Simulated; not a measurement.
# Infrared lines of K₂Te

K₂Te (space group Fm3̄m, No. 225); a = 7.873 Å. The modes were computed with LDA by linear response (a plane-wave cutoff of 420 eV and 6 × 6 × 6 k-points), at the computed lattice constants. Each line is drawn with a width of 4 cm⁻¹, chosen for the plot; the lines are those of transverse modes, and the longitudinal ones of polar modes lie higher.

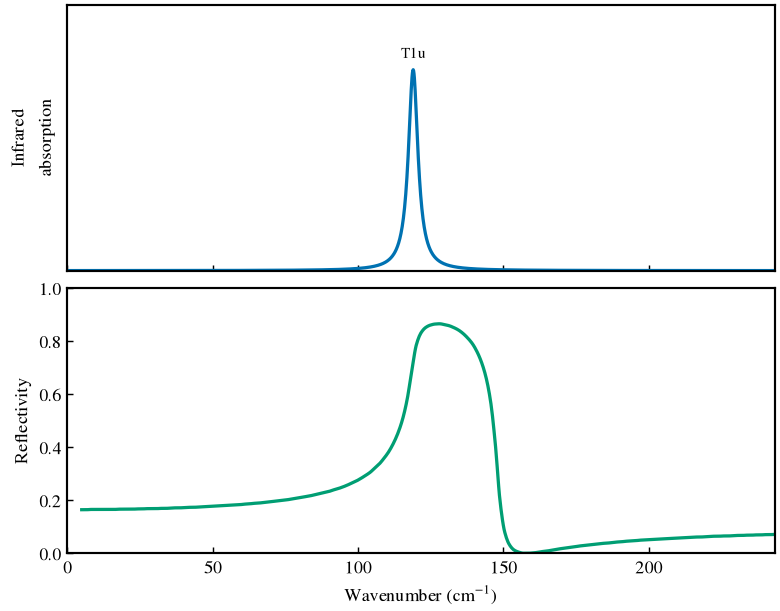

The primitive cell has three atoms, so there are 6 optical modes at the zone centre; they fall on two frequencies. Only the T1u mode at 119.0 cm⁻¹ shows in the infrared spectrum. The vibrations raise the dielectric constant from 3.62 (electrons alone) to 5.62. By the Lyddane–Sachs–Teller relation the longitudinal partner of the single infrared mode then lies at 148 cm⁻¹. More than 80 % of the light is reflected from about 120 to 140 cm⁻¹: the reststrahlen band. The reflectivity treats each mode as an oscillator whose damping is assumed to be 2 % of its frequency.

| frequency (cm⁻¹) | modes | symmetry | infrared (strongest = 100) |
| --- | --- | --- | --- |
| 119.0 | 3 | T1u | 100 |
| 120.8 | 3 | T2g | 0 |

Measured cost: 22 s on 4 threads of Arm Neoverse V2, shared host (DFPT phonons, LDA, K2Te, 3 atoms, k-mesh 6×6×6, cutoff 420 eV).
